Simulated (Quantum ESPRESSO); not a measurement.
## Single-point calculation of TlBi$_{2}$

TlBi$_{2}$ (P6/mmm, 3 atoms in the cell), computed with Kohn-Sham DFT of a periodic cell, PBE, spin-orbit coupling, PseudoDojo 0.4 FR PBE standard, no spin polarisation (Quantum ESPRESSO 7.5).

The structure derives from a Materials Project entry. The volume is scaled by 1.02.

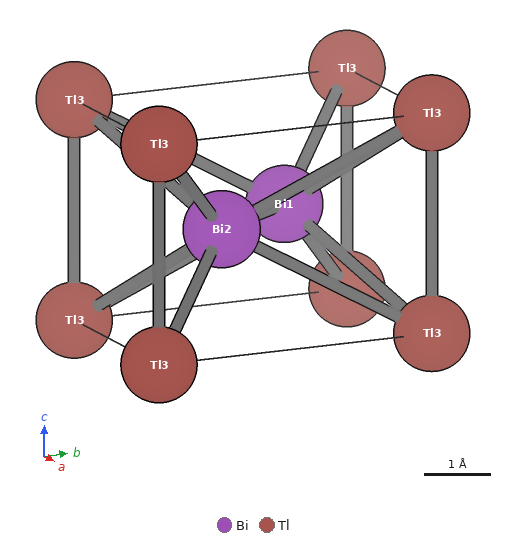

Fig. 1: The structure (ball-and-stick view of the cell of the calculation, seen slightly off an axis; atoms are numbered from 1 in the order of the input). An atom can appear more than once, as a periodic image. Near neighbours in the periodic cell (some may lie outside the picture): Bi has 5 Bi at 3.32 to 3.42 Å and 6 Tl at 3.73 Å; Tl has 12 Bi at 3.73 Å and 2 Tl at 3.42 Å.

## The input
```
&CONTROL
  calculation = 'scf'
  prefix = 'pwscf'
  outdir = './tmp'
  pseudo_dir = './pseudo'
  tprnfor = .true.
  tstress = .true.
  disk_io = 'nowf'
/
&SYSTEM
  ibrav = 0
  nat = 3
  ntyp = 2
  ecutwfc = 66
  nbnd = 60
  occupations = 'smearing'
  smearing = 'fd'
  degauss = 0.00367493
  noncolin = .true.
  lspinorb = .true.
/
&ELECTRONS
  conv_thr = 6d-10
  electron_maxstep = 120
  mixing_beta = 0.5
/
ATOMIC_SPECIES
Bi   208.9804 Bi.upf
Tl   204.3800 Tl.upf
CELL_PARAMETERS angstrom
   5.7464713298    0.0000000000    0.0000000000
  -2.8732356649    4.9765901537    0.0000000000
   0.0000000000    0.0000000000    3.4162314375
ATOMIC_POSITIONS crystal
Bi     0.3333333333    0.6666666667    0.5000000000
Bi     0.6666666667    0.3333333333    0.5000000000
Tl     0.0000000000    0.0000000000    0.0000000000
K_POINTS automatic
3 3 4 0 0 0
```

Launched with:
```bash
OMP_NUM_THREADS=1 pw.x -in pw.in > pw.out
```

## The program's output
```
This program is part of the open-source Quantum ESPRESSO suite
     for quantum simulation of materials; please cite
         "P. Giannozzi et al., J. Phys.:Condens. Matter 21 395502 (2009);
         "P. Giannozzi et al., J. Phys.:Condens. Matter 29 465901 (2017);
         "P. Giannozzi et al., J. Chem. Phys. 152 154105 (2020);
          URL
     in publications or presentations arising from this work. More details at

     Message from routine setup:
     using ibrav=0 with symmetry is DISCOURAGED, use correct ibrav instead

     G-vector sticks info
     --------------------
     sticks:   dense  smooth     PW     G-vecs:    dense   smooth      PW
     Sum        2149    2149    625                47853    47853    7445

     Using Slab Decomposition

     bravais-lattice index     =            0
     lattice parameter (alat)  =      10.8593  a.u.
     unit-cell volume          =     659.2908 (a.u.)^3
     number of atoms/cell      =            3
     number of atomic types    =            2
     number of electrons       =        43.00
     number of Kohn-Sham states=           60
     kinetic-energy cutoff     =      66.0000  Ry
     charge density cutoff     =     264.0000  Ry
     scf convergence threshold =      6.0E-10
     mixing beta               =       0.5000
     number of iterations used =            8  plain     mixing
     Exchange-correlation= PBE
                           (   1   4   3   4   0   0   0)
     Non magnetic calculation with spin-orbit

     celldm(1)=  10.859257  celldm(2)=   0.000000  celldm(3)=   0.000000
     celldm(4)=   0.000000  celldm(5)=   0.000000  celldm(6)=   0.000000

     crystal axes: (cart. coord. in units of alat)
               a(1) = (   1.000000   0.000000   0.000000 )
               a(2) = (  -0.500000   0.866025   0.000000 )
               a(3) = (   0.000000   0.000000   0.594492 )

     reciprocal axes: (cart. coord. in units 2 pi/alat)
               b(1) = (  1.000000  0.577350 -0.000000 )
               b(2) = (  0.000000  1.154701  0.000000 )
               b(3) = (  0.000000 -0.000000  1.682108 )

     PseudoPot. # 1 for Bi read from file:
     Bi.upf
     Pseudo is Norm-conserving + core correction, Zval = 15.0
     Generated using ONCVPSP code by D. R. Hamann
     Using radial grid of 1562 points, 10 beta functions with:
                l(1) =   0
                l(2) =   0
                l(3) =   1
                l(4) =   1
                l(5) =   1
                l(6) =   1
                l(7) =   2
                l(8) =   2
                l(9) =   2
               l(10) =   2

     PseudoPot. # 2 for Tl read from file:
     Tl.upf
     Pseudo is Norm-conserving + core correction, Zval = 13.0
     Generated using ONCVPSP code by D. R. Hamann
     Using radial grid of 2130 points, 10 beta functions with:
                l(1) =   0
                l(2) =   0
                l(3) =   1
                l(4) =   1
                l(5) =   1
                l(6) =   1
                l(7) =   2
                l(8) =   2
                l(9) =   2
               l(10) =   2

     atomic species   valence    mass     pseudopotential
     Bi               15.00   208.98040     Bi( 1.00)
     Tl               13.00   204.38000     Tl( 1.00)

     24 Sym. Ops., with inversion, found

   Cartesian axes

     site n.     atom                  positions (alat units)
         1        Bi     tau(   1) = (  -0.0000000   0.5773503   0.2972460  )
         2        Bi     tau(   2) = (   0.5000000   0.2886751   0.2972460  )
         3        Tl     tau(   3) = (   0.0000000   0.0000000   0.0000000  )

     number of k points=     9  Fermi-Dirac smearing, width (Ry)=  0.0037
                       cart. coord. in units 2pi/alat
        k(    1) = (   0.0000000   0.0000000   0.0000000), wk =   0.0277778
        k(    2) = (   0.0000000   0.0000000   0.4205271), wk =   0.0555556
        k(    3) = (   0.0000000   0.0000000  -0.8410542), wk =   0.0277778
        k(    4) = (   0.0000000   0.3849002   0.0000000), wk =   0.1666667
        k(    5) = (   0.0000000   0.3849002   0.4205271), wk =   0.3333333
        k(    6) = (   0.0000000   0.3849002  -0.8410542), wk =   0.1666667
        k(    7) = (   0.3333333   0.5773503   0.0000000), wk =   0.0555556
        k(    8) = (   0.3333333   0.5773503   0.4205271), wk =   0.1111111
        k(    9) = (   0.3333333   0.5773503  -0.8410542), wk =   0.0555556

     Dense  grid:    47853 G-vectors     FFT dimensions: (  60,  60,  36)

     Initial potential from superposition of free atoms

     starting charge      42.9922, renormalised to      43.0000
     Starting wfcs are   54 randomized atomic wfcs +    6 random wfcs

     Self-consistent Calculation

     iteration #  1     ecut=    66.00 Ry     beta= 0.50
     Davidson diagonalization with overlap
     ethr =  1.00E-02,  avg # of iterations =  3.9

     Threshold (ethr) on eigenvalues was too large:
     Diagonalizing with lowered threshold

     Davidson diagonalization with overlap
     c_bands:  1 eigenvalues not converged
     ethr =  1.55E-05,  avg # of iterations =  8.4

     total energy              =    -448.92943383 Ry
     estimated scf accuracy    <       0.00689394 Ry

     iteration #  2     ecut=    66.00 Ry     beta= 0.50
     Davidson diagonalization with overlap
     ethr =  1.60E-05,  avg # of iterations =  2.2

     total energy              =    -448.93100755 Ry
     estimated scf accuracy    <       0.00058184 Ry

     iteration #  3     ecut=    66.00 Ry     beta= 0.50
     Davidson diagonalization with overlap
     c_bands:  1 eigenvalues not converged
     ethr =  1.35E-06,  avg # of iterations =  3.9

     total energy              =    -448.93110352 Ry
     estimated scf accuracy    <       0.00009367 Ry

     iteration #  4     ecut=    66.00 Ry     beta= 0.50
     Davidson diagonalization with overlap
     ethr =  2.18E-07,  avg # of iterations =  3.0

     total energy              =    -448.93111179 Ry
     estimated scf accuracy    <       0.00000634 Ry

     iteration #  5     ecut=    66.00 Ry     beta= 0.50
     Davidson diagonalization with overlap
     ethr =  1.47E-08,  avg # of iterations =  2.0

     total energy              =    -448.93111238 Ry
     estimated scf accuracy    <       0.00000024 Ry

     iteration #  6     ecut=    66.00 Ry     beta= 0.50
     Davidson diagonalization with overlap
     ethr =  5.59E-10,  avg # of iterations =  2.9

     total energy              =    -448.93111243 Ry
     estimated scf accuracy    <       0.00000001 Ry

     iteration #  7     ecut=    66.00 Ry     beta= 0.50
     Davidson diagonalization with overlap
     ethr =  2.96E-11,  avg # of iterations =  2.6

     total energy              =    -448.93111244 Ry
     estimated scf accuracy    <          2.3E-09 Ry

     iteration #  8     ecut=    66.00 Ry     beta= 0.50
     Davidson diagonalization with overlap
     ethr =  5.36E-12,  avg # of iterations =  2.0

     End of self-consistent calculation

          k = 0.0000 0.0000 0.0000 (  5975 PWs)   bands (ev):

   -13.8749 -13.8749 -13.8562 -13.8562 -13.8452 -13.8452 -13.8280 -13.8280
   -10.9230 -10.9230 -10.9152 -10.9152 -10.8755 -10.8755 -10.8384 -10.8384
   -10.8348 -10.8348 -10.8113 -10.8113  -2.3500  -2.3500  -2.2669  -2.2669
    -2.0561  -2.0561  -0.2350  -0.2350  -0.1275  -0.1275  -0.0018  -0.0018
     0.7996   0.7996   4.4926   4.4926   6.7450   6.7450   7.9302   7.9302
     8.0868   8.0868   9.0905   9.0905  12.4864  12.4864  15.3464  15.3464
    15.5489  15.5489  17.0511  17.0511  17.8744  17.8744  19.3469  19.3469
    21.0141  21.0141  21.2832  21.2834

          k = 0.0000 0.0000 0.4205 (  5933 PWs)   bands (ev):

   -13.8770 -13.8770 -13.8376 -13.8376 -13.8313 -13.8313 -13.8295 -13.8295
   -10.9193 -10.9193 -10.8707 -10.8707 -10.8676 -10.8676 -10.8358 -10.8358
   -10.8311 -10.8311 -10.8250 -10.8250  -2.2974  -2.2974  -2.2707  -2.2707
    -1.4147  -1.4147  -0.1234  -0.1234  -0.1050  -0.1050  -0.0951  -0.0951
     1.3806   1.3806   4.8514   4.8514   7.1912   7.1912   8.3273   8.3273
     8.5710   8.5710   9.6822   9.6822  10.0591  10.0591  11.6849  11.6849
    13.3685  13.3685  15.3245  15.3245  16.3965  16.3965  16.9923  16.9923
    17.1880  17.1880  19.7966  19.7966

          k = 0.0000 0.0000-0.8411 (  5968 PWs)   bands (ev):

   -13.8792 -13.8792 -13.8347 -13.8347 -13.8209 -13.8209 -13.8158 -13.8158
   -10.9156 -10.9156 -10.8965 -10.8965 -10.8600 -10.8600 -10.8277 -10.8277
   -10.8240 -10.8240 -10.7715 -10.7715  -2.2764  -2.2764  -2.2725  -2.2725
    -0.4297  -0.4297  -0.2002  -0.2002  -0.0633  -0.0633  -0.0092  -0.0092
     2.2324   2.2324   4.4264   4.4264   7.4043   7.4043   8.2340   8.2340
     9.4858   9.4858   9.4865   9.4865   9.9604   9.9604  11.4007  11.4007
    12.2337  12.2337  12.4885  12.4885  12.9394  12.9394  14.8000  14.8000
    14.8249  14.8249  20.5029  20.5029

          k = 0.0000 0.3849 0.0000 (  5966 PWs)   bands (ev):

   -13.8704 -13.8704 -13.8579 -13.8579 -13.8441 -13.8441 -13.8331 -13.8331
   -10.9302 -10.9302 -10.9129 -10.9129 -10.8737 -10.8737 -10.8593 -10.8593
   -10.8185 -10.8185 -10.8002 -10.8002  -2.3450  -2.3450  -2.2769  -2.2769
    -1.5557  -1.5557  -0.3321  -0.3321  -0.2352  -0.2352  -0.0152  -0.0152
     0.2846   0.2846   3.6099   3.6099   6.2108   6.2108   8.2249   8.2249
    10.7949  10.7949  11.4562  11.4562  12.6263  12.6263  13.5770  13.5770
    14.8995  14.8995  14.9562  14.9562  17.5605  17.5605  17.9235  17.9235
    18.6665  18.6665  19.8839  19.8842

          k = 0.0000 0.3849 0.4205 (  5964 PWs)   bands (ev):

   -13.8705 -13.8705 -13.8487 -13.8487 -13.8307 -13.8307 -13.8268 -13.8268
   -10.9223 -10.9223 -10.8908 -10.8908 -10.8528 -10.8528 -10.8495 -10.8495
   -10.8222 -10.8222 -10.8082 -10.8082  -2.3033  -2.3033  -2.2775  -2.2775
    -0.9570  -0.9570  -0.1693  -0.1693  -0.1154  -0.1154  -0.0568  -0.0568
     0.6942   0.6942   4.2956   4.2956   6.9131   6.9131   8.1539   8.1539
     9.4557   9.4557  10.6210  10.6210  11.6693  11.6693  11.9592  11.9592
    13.2760  13.2760  14.0497  14.0497  15.0677  15.0677  17.0247  17.0247
    18.2289  18.2289  19.9564  19.9565

          k = 0.0000 0.3849-0.8411 (  5954 PWs)   bands (ev):

   -13.8720 -13.8720 -13.8479 -13.8479 -13.8171 -13.8171 -13.8147 -13.8147
   -10.9244 -10.9244 -10.8951 -10.8951 -10.8631 -10.8631 -10.8419 -10.8419
   -10.7939 -10.7939 -10.7730 -10.7730  -2.2888  -2.2888  -2.2775  -2.2775
    -0.3656  -0.3656  -0.0670  -0.0670  -0.0514  -0.0514   0.2583   0.2583
     1.4726   1.4726   5.0353   5.0353   6.9113   6.9113   7.4486   7.4486
     8.2100   8.2100   8.9188   8.9188  11.0358  11.0358  11.9184  11.9184
    12.9217  12.9217  13.9057  13.9057  14.2724  14.2724  16.5638  16.5638
    17.5642  17.5642  18.2812  18.2812

          k = 0.3333 0.5774 0.0000 (  5964 PWs)   bands (ev):

   -13.8687 -13.8687 -13.8531 -13.8531 -13.8504 -13.8504 -13.8338 -13.8338
   -10.9321 -10.9321 -10.9062 -10.9062 -10.8943 -10.8943 -10.8423 -10.8423
   -10.8249 -10.8249 -10.7932 -10.7932  -2.3442  -2.3442  -2.2856  -2.2856
    -0.9059  -0.9059  -0.8017  -0.8017  -0.2354  -0.2354   0.0172   0.0172
     0.0232   0.0232   2.8740   2.8740   8.1515   8.1515   8.2060   8.2060
     8.8847   8.8847  12.7890  12.7890  13.5243  13.5243  14.3637  14.3637
    14.6964  14.6964  15.2092  15.2092  17.3723  17.3723  17.7712  17.7712
    17.7718  17.7718  17.8920  17.8920

          k = 0.3333 0.5774 0.4205 (  5964 PWs)   bands (ev):

   -13.8640 -13.8640 -13.8557 -13.8557 -13.8333 -13.8333 -13.8242 -13.8242
   -10.9128 -10.9128 -10.9113 -10.9113 -10.8518 -10.8518 -10.8467 -10.8467
   -10.8116 -10.8116 -10.8098 -10.8098  -2.3042  -2.3042  -2.2820  -2.2820
    -0.4254  -0.4254  -0.4110  -0.4110  -0.1112  -0.1112   0.1268   0.1268
     0.1636   0.1636   3.6893   3.6893   8.1569   8.1569   8.4686   8.4686
     9.2533   9.2533  10.1558  10.1558  10.3727  10.3727  12.7747  12.7747
    14.0310  14.0310  15.0753  15.0753  15.1321  15.1321  18.1870  18.1870
    18.5899  18.5899  18.6658  18.6658

          k = 0.3333 0.5774-0.8411 (  6012 PWs)   bands (ev):

   -13.8633 -13.8633 -13.8584 -13.8584 -13.8181 -13.8181 -13.8125 -13.8125
   -10.9234 -10.9234 -10.8979 -10.8979 -10.8783 -10.8783 -10.8222 -10.8222
   -10.7966 -10.7966 -10.7710 -10.7710  -2.2888  -2.2888  -2.2844  -2.2844
    -0.3196  -0.3196  -0.0669  -0.0669  -0.0561  -0.0561   0.7952   0.7952
     0.8183   0.8183   5.7072   5.7072   6.4108   6.4108   6.7698   6.7698
     7.1971   7.1971  10.3696  10.3696  11.6003  11.6003  11.6618  11.6618
    13.1865  13.1865  14.0298  14.0298  15.1596  15.1596  15.5891  15.5891
    19.7525  19.7526  19.7863  19.7863

     the Fermi energy is    10.5156 ev

!    total energy              =    -448.93111244 Ry
     estimated scf accuracy    <          3.7E-11 Ry
     smearing contrib. (-TS)   =      -0.00113093 Ry
     internal energy E=F+TS    =    -448.92998151 Ry

     The total energy is F=E-TS. E is the sum of the following terms:
     one-electron contribution =    -116.49730103 Ry
     hartree contribution      =      86.79627837 Ry
     xc contribution           =    -124.26994020 Ry
     ewald contribution        =    -294.95901866 Ry

     convergence has been achieved in   8 iterations

     Forces acting on atoms (cartesian axes, Ry/au):

     atom    1 type  1   force =     0.00000000    0.00000000   -0.00000000
     atom    2 type  1   force =     0.00000000    0.00000000    0.00000000
     atom    3 type  2   force =     0.00000000    0.00000000    0.00000000

     Total force =     0.000000     Total SCF correction =     0.000000

     Computing stress (Cartesian axis) and pressure

          total   stress  (Ry/bohr**3)                   (kbar)     P=        4.31
  -0.00001599  -0.00000000  -0.00000000           -2.35       -0.00       -0.00
  -0.00000000  -0.00001599   0.00000000           -0.00       -2.35        0.00
  -0.00000000   0.00000000   0.00011995           -0.00        0.00       17.65

=------------------------------------------------------------------------------=
   JOB DONE.
=------------------------------------------------------------------------------=
```

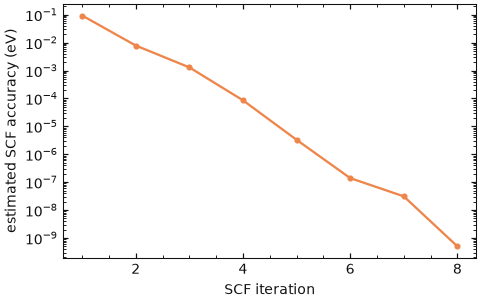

Fig. 2: Convergence of the self-consistent field: estimated SCF accuracy against the iteration. The field takes 8 iterations in all.

## Key numbers

- outcome: converged
- space group (tolerance 0.01 Å): P6/mmm (191)
- electrons treated: 43
- free energy: −6108.0189 eV
- Fermi energy: 10.516 eV
- gap on the k-point mesh: none (metallic)
- pressure: 0.43 GPa
- largest force (length of the vector): under 0.001 eV/Å
- hardware: 1 thread of Intel Xeon @ 2.30GHz (Granite Rapids), 24 GiB of memory available, shared host
- wall time: 59 s
- peak memory: 0.28 GiB

## Notes

Points of doubt noted for this run: coarse mesh.
